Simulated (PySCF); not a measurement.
CH4ClSi (charge −1): GW calculation

System: CH4ClSi, charge −1, SMILES C[SiH-]Cl.
Method: EVGW (RPBE)/pc-1, RKS (PySCF 2.14.0).

The geometry comes from this level: GFN2-xTB.

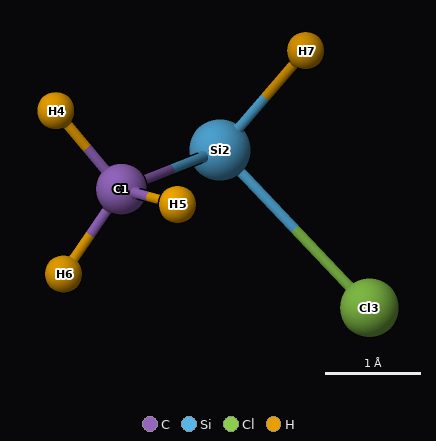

**Figure 1.** The input geometry (ball-and-stick view, seen at a tilt; atoms are numbered from 1 in the order of the input). Bond lengths as drawn: Cl–Si 2.29 Å, C–H 1.09 Å, C–Si 1.92 Å and H–Si 1.50 Å.

## Input (run.py)
```python
from pyscf import gto, dft
from pyscf.gw.evgw import EVGW

mol = gto.M(
    atom='''
C       -0.597270       0.454470      -0.324430
Si       1.150300      -0.340110      -0.314080
Cl       0.626590      -2.308040       0.742940
H       -0.507860       1.506690      -0.611350
H       -1.117910       0.415410       0.636800
H       -1.246630      -0.021250      -1.061570
H        1.692770       0.292840       0.931680
''',
    basis='pc-1',
    charge=-1,
    verbose=4,
    max_memory=1860,
)

myscf = dft.RKS(mol)
myscf.xc = 'rpbe'
myscf.kernel()

energy = myscf.e_tot
print('E(%s) = %.9f' % ('RPBE', energy))

nocc = mol.nelec[0]
orbs = list(range(max(0, nocc - 2), min(mol.nao, nocc + 2)))
mygw = EVGW(myscf)
mygw.kernel()
print('orbital   mean field (eV)   quasiparticle (eV)')
for p in orbs:
    print('%4d %12.4f %12.4f' % (p + 1, myscf.mo_energy[p] * 27.211386, mygw.mo_energy[p] * 27.211386))
```

Machine: 1 thread of Arm Neoverse V2, 24 GiB of memory available, shared host.

Launched with:
```bash
OMP_NUM_THREADS=1 python run.py
```

## The program's output
```
PySCF version 2.14.0

[INPUT] num. atoms = 7
[INPUT] num. electrons = 42
[INPUT] charge = -1
[INPUT] spin (= nelec alpha-beta = 2S) = 0
[INPUT] symmetry False subgroup None
[INPUT] Mole.unit = angstrom
[INPUT] Symbol           X                Y                Z      unit          X                Y                Z       unit  Magmom
[INPUT]  1 C     -0.597270000000   0.454470000000  -0.324430000000 AA   -1.128676722419   0.858823831831  -0.613083846593 Bohr   0.0
[INPUT]  2 Si     1.150300000000  -0.340110000000  -0.314080000000 AA    2.173751961087  -0.642714752226  -0.593525181203 Bohr   0.0
[INPUT]  3 Cl     0.626590000000  -2.308040000000   0.742940000000 AA    1.184083492391  -4.361563484541   1.403953126984 Bohr   0.0
[INPUT]  4 H     -0.507860000000   1.506690000000  -0.611350000000 AA   -0.959716309622   2.847231454621  -1.155284066253 Bohr   0.0
[INPUT]  5 H     -1.117910000000   0.415410000000   0.636800000000 AA   -2.112543731913   0.785011129406   1.203377596123 Bohr   0.0
[INPUT]  6 H     -1.246630000000  -0.021250000000  -1.061570000000 AA   -2.355789278667  -0.040156680147  -2.006076562055 Bohr   0.0
[INPUT]  7 H      1.692770000000   0.292840000000   0.931680000000 AA    3.198871691880   0.553387398318   1.760620035735 Bohr   0.0

nuclear repulsion = 130.656704777709
number of shells = 17
number of NR pGTOs = 132
number of NR cGTOs = 70
basis = pc-1
ecp = {}

******** <class 'pyscf.dft.rks.RKS'> ********
method = RKS
initial guess = minao
damping factor = 0
level_shift factor = 0
DIIS = <class 'pyscf.scf.diis.CDIIS'>
diis_start_cycle = 1
diis_space = 8
diis_damp = 0
SCF conv_tol = 1e-09
SCF conv_tol_grad = None
SCF max_cycles = 50
direct_scf = True
direct_scf_tol = 1e-13
XC library pyscf.dft.libxc version 7.0.0
    S. Lehtola, C. Steigemann, M. J.T. Oliveira, and M. A.L. Marques.,  SoftwareX 7, 1–5 (2018)
XC functionals = rpbe
    B. Hammer, L. B. Hansen, and J. K. Nørskov.,  Phys. Rev. B 59, 7413 (1999)
    J. P. Perdew, K. Burke, and M. Ernzerhof.,  Phys. Rev. Lett. 77, 3865 (1996)
    J. P. Perdew, K. Burke, and M. Ernzerhof.,  Phys. Rev. Lett. 78, 1396 (1997)
radial grids:
    Treutler-Ahlrichs [JCP 102, 346 (1995); DOI:10.1063/1.469408] (M4) radial grids

becke partition: Becke, JCP 88, 2547 (1988); DOI:10.1063/1.454033
pruning grids: <function nwchem_prune>
grids dens level: 3
symmetrized grids: False
atomic radii adjust function: <function treutler_atomic_radii_adjust>
small_rho_cutoff = 0
Set gradient conv threshold to 3.16228e-05
Initial guess from minao.
tot grids = 91416
init E= -790.007035113352
  HOMO = -0.206080208380473  LUMO = -0.0628335023804185  gap/eV = 3.89794
cycle= 1 E= -790.109153000547  delta_E= -0.102  |g|= 0.498  |ddm|= 2.37
  HOMO = 0.0859655090540952  LUMO = 0.207908449637614  gap/eV = 3.31824
cycle= 2 E= -790.023399932921  delta_E= 0.0858  |g|= 0.742  |ddm|= 1.75
  HOMO = 0.0507872880725007  LUMO = 0.175205495233671  gap/eV = 3.38559
cycle= 3 E= -790.186284511103  delta_E= -0.163  |g|= 0.0744  |ddm|= 1.04
  HOMO = 0.0412239865657931  LUMO = 0.167607535201454  gap/eV = 3.43907
cycle= 4 E= -790.188225952854  delta_E= -0.00194  |g|= 0.0256  |ddm|= 0.206
  HOMO = 0.0400605820452613  LUMO = 0.167757255487216  gap/eV = 3.47480
cycle= 5 E= -790.188419525556  delta_E= -0.000194  |g|= 0.00885  |ddm|= 0.0553
  HOMO = 0.0410285650893258  LUMO = 0.168419059868588  gap/eV = 3.46647
cycle= 6 E= -790.188450507236  delta_E= -3.1e-05  |g|= 0.00176  |ddm|= 0.0203
  HOMO = 0.0409781115512642  LUMO = 0.168321451929093  gap/eV = 3.46519
cycle= 7 E= -790.188451621301  delta_E= -1.11e-06  |g|= 0.000355  |ddm|= 0.0038
  HOMO = 0.040983216564074  LUMO = 0.168321710547669  gap/eV = 3.46506
cycle= 8 E= -790.188451657876  delta_E= -3.66e-08  |g|= 7.92e-05  |ddm|= 0.000542
  HOMO = 0.0409742922053402  LUMO = 0.168317543783146  gap/eV = 3.46519
cycle= 9 E= -790.188451659932  delta_E= -2.06e-09  |g|= 2.56e-05  |ddm|= 0.000177
  HOMO = 0.0409759888710282  LUMO = 0.168318879432628  gap/eV = 3.46518
cycle= 10 E= -790.188451660182  delta_E= -2.5e-10  |g|= 5.04e-06  |ddm|= 5.93e-05
  HOMO = 0.0409749169380138  LUMO = 0.168318108785533  gap/eV = 3.46518
```

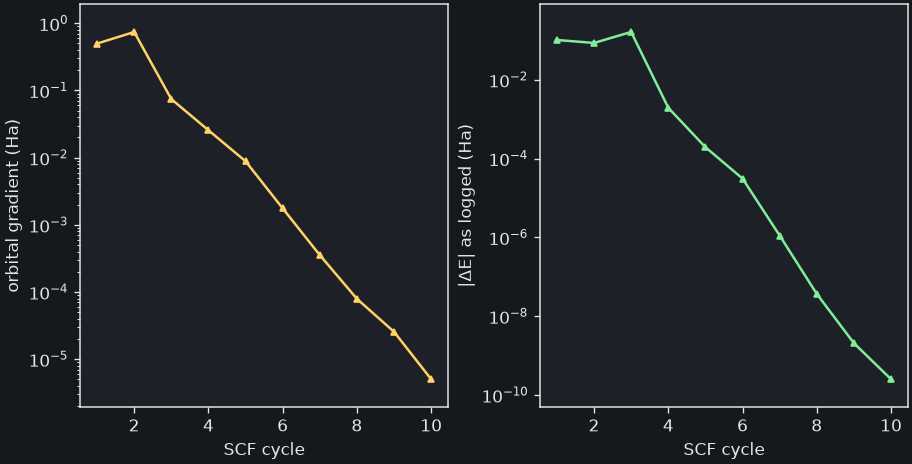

**Figure 2.** Convergence of the self-consistent field: orbital gradient and size of the energy change against the SCF cycle. The residual falls almost steadily, with no more than small rises.

```
Extra cycle  E= -790.188451660175  delta_E= 6.82e-12  |g|= 6.05e-06  |ddm|= 2.69e-05
converged SCF energy = -790.188451660175
E(RPBE) = -790.188451660
ETB for Si: l = 0, exps = 0.197004 * 2^n , n = 0..15
ETB for Si: l = 1, exps = 0.18051603150966952 * 2^n , n = 0..13
ETB for Si: l = 2, exps = 0.165408 * 2^n , n = 0..11
ETB for Si: l = 3, exps = 0.38583312454997953 * 2^n , n = 0..5
ETB for Si: l = 4, exps = 0.9 * 2^n , n = 0..0
ETB for H: l = 0, exps = 0.2122 * 2^n , n = 0..6
ETB for H: l = 1, exps = 0.6514598989960932 * 2^n , n = 0..3
ETB for H: l = 2, exps = 2.0 * 2^n , n = 0..0
ETB for C: l = 0, exps = 0.32116 * 2^n , n = 0..12
ETB for C: l = 1, exps = 0.29564658902141927 * 2^n , n = 0..9
ETB for C: l = 2, exps = 0.27216 * 2^n , n = 0..7
ETB for C: l = 3, exps = 0.659890900073641 * 2^n , n = 0..3
ETB for C: l = 4, exps = 1.6 * 2^n , n = 0..0
ETB for Cl: l = 0, exps = 0.3965 * 2^n , n = 0..15
ETB for Cl: l = 1, exps = 0.345190063588163 * 2^n , n = 0..13
ETB for Cl: l = 2, exps = 0.30052 * 2^n , n = 0..11
ETB for Cl: l = 3, exps = 0.6005197748617442 * 2^n , n = 0..5
ETB for Cl: l = 4, exps = 1.2 * 2^n , n = 0..0

WARN: Even tempered Gaussians are generated as DF auxbasis for  Si H C Cl

******** <class 'pyscf.gw.evgw.EVGW'> ********
method = EVGW
GW nocc = 21, nvir = 49
density-fitting for exchange = False
outcore for self-energy= False
broadening parameter = 5.000e-03
number of grids = 100
analytic continuation method = pade
imaginary frequency cutoff = 5.0
Pade points = 18
Pade step ratio = 0.667
QPE max iter = 100
QPE tolerance = 1.0e-06
evGW0 = False
max cycle = 30
convergence tolerance = 1.000e-07
DIIS space = 10
DISS file = None

Starting get_sigma_diag main loop with 100 frequency points.
   0    1    2    3    4    5    6    7    8    9   10   11
  12   13   14   15   16   17   18   19   20   21   22   23
  24   25   26   27   28   29   30   31   32   33   34   35
  36   37   38   39   40   41   42   43   44   45   46   47
  48   49   50   51   52   53   54   55   56   57   58   59
  60   61   62   63   64   65   66   67   68   69   70   71
  72   73   74   75   76   77   78   79   80   81   82   83
  84   85   86   87   88   89   90   91   92   93   94   95
  96   97   98   99
Finished get_sigma_diag main loop.
EVGW cycle= 1  |delta G|= 0.00399
Starting get_sigma_diag main loop with 100 frequency points.
   0    1    2    3    4    5    6    7    8    9   10   11
  12   13   14   15   16   17   18   19   20   21   22   23
  24   25   26   27   28   29   30   31   32   33   34   35
  36   37   38   39   40   41   42   43   44   45   46   47
  48   49   50   51   52   53   54   55   56   57   58   59
  60   61   62   63   64   65   66   67   68   69   70   71
  72   73   74   75   76   77   78   79   80   81   82   83
  84   85   86   87   88   89   90   91   92   93   94   95
  96   97   98   99
Finished get_sigma_diag main loop.
EVGW cycle= 2  |delta G|= 0.00117
Starting get_sigma_diag main loop with 100 frequency points.
   0    1    2    3    4    5    6    7    8    9   10   11
  12   13   14   15   16   17   18   19   20   21   22   23
  24   25   26   27   28   29   30   31   32   33   34   35
  36   37   38   39   40   41   42   43   44   45   46   47
  48   49   50   51   52   53   54   55   56   57   58   59
  60   61   62   63   64   65   66   67   68   69   70   71
  72   73   74   75   76   77   78   79   80   81   82   83
  84   85   86   87   88   89   90   91   92   93   94   95
  96   97   98   99
Finished get_sigma_diag main loop.
EVGW cycle= 3  |delta G|= 8.91e-05
Starting get_sigma_diag main loop with 100 frequency points.
   0    1    2    3    4    5    6    7    8    9   10   11
  12   13   14   15   16   17   18   19   20   21   22   23
  24   25   26   27   28   29   30   31   32   33   34   35
  36   37   38   39   40   41   42   43   44   45   46   47
  48   49   50   51   52   53   54   55   56   57   58   59
  60   61   62   63   64   65   66   67   68   69   70   71
  72   73   74   75   76   77   78   79   80   81   82   83
  84   85   86   87   88   89   90   91   92   93   94   95
  96   97   98   99
Finished get_sigma_diag main loop.
EVGW cycle= 4  |delta G|= 2.98e-05
Starting get_sigma_diag main loop with 100 frequency points.
   0    1    2    3    4    5    6    7    8    9   10   11
  12   13   14   15   16   17   18   19   20   21   22   23
  24   25   26   27   28   29   30   31   32   33   34   35
  36   37   38   39   40   41   42   43   44   45   46   47
  48   49   50   51   52   53   54   55   56   57   58   59
  60   61   62   63   64   65   66   67   68   69   70   71
  72   73   74   75   76   77   78   79   80   81   82   83
  84   85   86   87   88   89   90   91   92   93   94   95
  96   97   98   99
Finished get_sigma_diag main loop.
EVGW cycle= 5  |delta G|= 1.49e-07
Starting get_sigma_diag main loop with 100 frequency points.
   0    1    2    3    4    5    6    7    8    9   10   11
  12   13   14   15   16   17   18   19   20   21   22   23
  24   25   26   27   28   29   30   31   32   33   34   35
  36   37   38   39   40   41   42   43   44   45   46   47
  48   49   50   51   52   53   54   55   56   57   58   59
  60   61   62   63   64   65   66   67   68   69   70   71
  72   73   74   75   76   77   78   79   80   81   82   83
  84   85   86   87   88   89   90   91   92   93   94   95
  96   97   98   99
Finished get_sigma_diag main loop.
EVGW cycle= 6  |delta G|= 2.28e-06
Starting get_sigma_diag main loop with 100 frequency points.
   0    1    2    3    4    5    6    7    8    9   10   11
  12   13   14   15   16   17   18   19   20   21   22   23
  24   25   26   27   28   29   30   31   32   33   34   35
  36   37   38   39   40   41   42   43   44   45   46   47
  48   49   50   51   52   53   54   55   56   57   58   59
  60   61   62   63   64   65   66   67   68   69   70   71
  72   73   74   75   76   77   78   79   80   81   82   83
  84   85   86   87   88   89   90   91   92   93   94   95
  96   97   98   99
Finished get_sigma_diag main loop.
EVGW cycle= 7  |delta G|= 2.28e-07
Starting get_sigma_diag main loop with 100 frequency points.
   0    1    2    3    4    5    6    7    8    9   10   11
  12   13   14   15   16   17   18   19   20   21   22   23
  24   25   26   27   28   29   30   31   32   33   34   35
  36   37   38   39   40   41   42   43   44   45   46   47
  48   49   50   51   52   53   54   55   56   57   58   59
  60   61   62   63   64   65   66   67   68   69   70   71
  72   73   74   75   76   77   78   79   80   81   82   83
  84   85   86   87   88   89   90   91   92   93   94   95
  96   97   98   99
Finished get_sigma_diag main loop.
EVGW cycle= 8  |delta G|= 3.04e-06
Starting get_sigma_diag main loop with 100 frequency points.
   0    1    2    3    4    5    6    7    8    9   10   11
  12   13   14   15   16   17   18   19   20   21   22   23
  24   25   26   27   28   29   30   31   32   33   34   35
  36   37   38   39   40   41   42   43   44   45   46   47
  48   49   50   51   52   53   54   55   56   57   58   59
  60   61   62   63   64   65   66   67   68   69   70   71
  72   73   74   75   76   77   78   79   80   81   82   83
  84   85   86   87   88   89   90   91   92   93   94   95
  96   97   98   99
Finished get_sigma_diag main loop.
EVGW cycle= 9  |delta G|= 6.59e-07
Starting get_sigma_diag main loop with 100 frequency points.
   0    1    2    3    4    5    6    7    8    9   10   11
  12   13   14   15   16   17   18   19   20   21   22   23
  24   25   26   27   28   29   30   31   32   33   34   35
  36   37   38   39   40   41   42   43   44   45   46   47
  48   49   50   51   52   53   54   55   56   57   58   59
  60   61   62   63   64   65   66   67   68   69   70   71
  72   73   74   75   76   77   78   79   80   81   82   83
  84   85   86   87   88   89   90   91   92   93   94   95
  96   97   98   99
Finished get_sigma_diag main loop.
EVGW cycle= 10  |delta G|= 6.75e-07
Starting get_sigma_diag main loop with 100 frequency points.
   0    1    2    3    4    5    6    7    8    9   10   11
  12   13   14   15   16   17   18   19   20   21   22   23
  24   25   26   27   28   29   30   31   32   33   34   35
  36   37   38   39   40   41   42   43   44   45   46   47
  48   49   50   51   52   53   54   55   56   57   58   59
  60   61   62   63   64   65   66   67   68   69   70   71
  72   73   74   75   76   77   78   79   80   81   82   83
  84   85   86   87   88   89   90   91   92   93   94   95
  96   97   98   99
Finished get_sigma_diag main loop.
EVGW cycle= 11  |delta G|= 3.62e-07
Starting get_sigma_diag main loop with 100 frequency points.
   0    1    2    3    4    5    6    7    8    9   10   11
  12   13   14   15   16   17   18   19   20   21   22   23
  24   25   26   27   28   29   30   31   32   33   34   35
  36   37   38   39   40   41   42   43   44   45   46   47
  48   49   50   51   52   53   54   55   56   57   58   59
  60   61   62   63   64   65   66   67   68   69   70   71
  72   73   74   75   76   77   78   79   80   81   82   83
  84   85   86   87   88   89   90   91   92   93   94   95
  96   97   98   99
Finished get_sigma_diag main loop.
EVGW cycle= 12  |delta G|= 3.5e-07
Starting get_sigma_diag main loop with 100 frequency points.
   0    1    2    3    4    5    6    7    8    9   10   11
  12   13   14   15   16   17   18   19   20   21   22   23
  24   25   26   27   28   29   30   31   32   33   34   35
  36   37   38   39   40   41   42   43   44   45   46   47
  48   49   50   51   52   53   54   55   56   57   58   59
  60   61   62   63   64   65   66   67   68   69   70   71
  72   73   74   75   76   77   78   79   80   81   82   83
  84   85   86   87   88   89   90   91   92   93   94   95
  96   97   98   99
Finished get_sigma_diag main loop.
EVGW cycle= 13  |delta G|= 5.81e-07
Starting get_sigma_diag main loop with 100 frequency points.
   0    1    2    3    4    5    6    7    8    9   10   11
  12   13   14   15   16   17   18   19   20   21   22   23
  24   25   26   27   28   29   30   31   32   33   34   35
  36   37   38   39   40   41   42   43   44   45   46   47
  48   49   50   51   52   53   54   55   56   57   58   59
  60   61   62   63   64   65   66   67   68   69   70   71
  72   73   74   75   76   77   78   79   80   81   82   83
  84   85   86   87   88   89   90   91   92   93   94   95
  96   97   98   99
Finished get_sigma_diag main loop.
EVGW cycle= 14  |delta G|= 3.72e-07
Starting get_sigma_diag main loop with 100 frequency points.
   0    1    2    3    4    5    6    7    8    9   10   11
  12   13   14   15   16   17   18   19   20   21   22   23
  24   25   26   27   28   29   30   31   32   33   34   35
  36   37   38   39   40   41   42   43   44   45   46   47
  48   49   50   51   52   53   54   55   56   57   58   59
  60   61   62   63   64   65   66   67   68   69   70   71
  72   73   74   75   76   77   78   79   80   81   82   83
  84   85   86   87   88   89   90   91   92   93   94   95
  96   97   98   99
Finished get_sigma_diag main loop.
EVGW cycle= 15  |delta G|= 4.58e-07
Starting get_sigma_diag main loop with 100 frequency points.
   0    1    2    3    4    5    6    7    8    9   10   11
  12   13   14   15   16   17   18   19   20   21   22   23
  24   25   26   27   28   29   30   31   32   33   34   35
  36   37   38   39   40   41   42   43   44   45   46   47
  48   49   50   51   52   53   54   55   56   57   58   59
  60   61   62   63   64   65   66   67   68   69   70   71
  72   73   74   75   76   77   78   79   80   81   82   83
  84   85   86   87   88   89   90   91   92   93   94   95
  96   97   98   99
Finished get_sigma_diag main loop.
EVGW cycle= 16  |delta G|= 6.57e-08
orbital   mean field (eV)   quasiparticle (eV)
  20      -1.3505      -4.9067
  21       1.1150      -1.7400
  22       4.5802       8.0309
  23       5.1805       8.3068
```

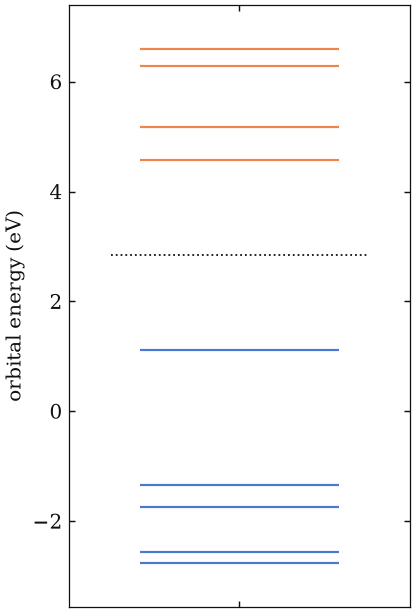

**Figure 3.** Orbital energies near the frontier (SCF reference); the dotted line parts filled from empty levels, and levels within 0.02 eV of each other stand side by side. Highest filled 1.11 eV, lowest empty 4.58 eV, 3.47 eV apart.

## Summary

```json
{"quantity": "outcome", "value": "converged"}
{"quantity": "total energy", "value": "−790.188452 hartree"}
{"quantity": "basis functions", "value": "70"}
{"quantity": "HOMO of the SCF reference", "value": "1.11 eV"}
{"quantity": "LUMO of the SCF reference", "value": "4.58 eV"}
{"quantity": "wall time", "value": "3.5 min"}
{"quantity": "peak memory", "value": "0.33 GiB"}
```
